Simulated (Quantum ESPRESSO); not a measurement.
# AlCr₂: crystal structure

AlCr₂ (space group I4/mmm, No. 139); a = 2.927 Å and c = 8.583 Å. The picture shows the structure after relaxing cell and atoms with vdW-DF in Quantum ESPRESSO.

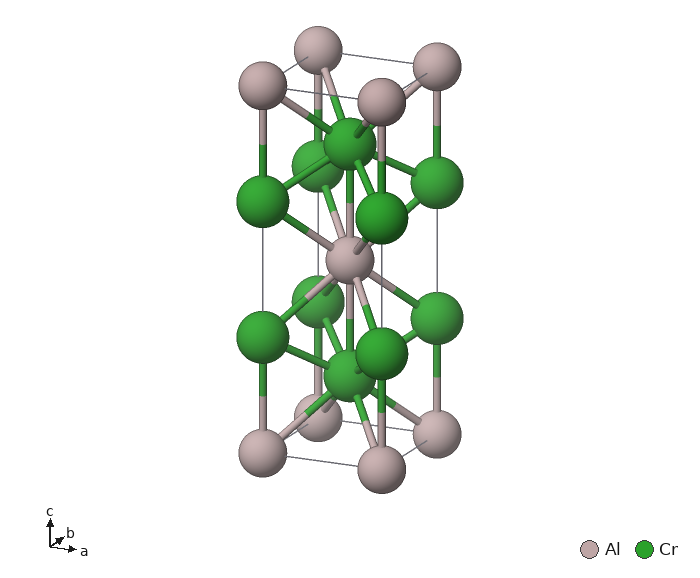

Around each Al lie ten Cr, 2.61–2.71 Å away. Each Cr has four Cr neighbours, 2.35 Å away.

The conventional cell holds 2 formula units in 73.5 Å³, which makes a density of 5.92 g/cm³.

Measured cost: 4.4 min on 8 MPI ranks of Arm Neoverse V2, shared host (Quantum ESPRESSO's pw.x, cell relaxation, vdW-DF-cx, spin-polarised, AlCr2, 3 atoms, k-mesh 12×12×12, cutoff 612.3 eV).

[This study's Quantum ESPRESSO runs used version 7.5.]
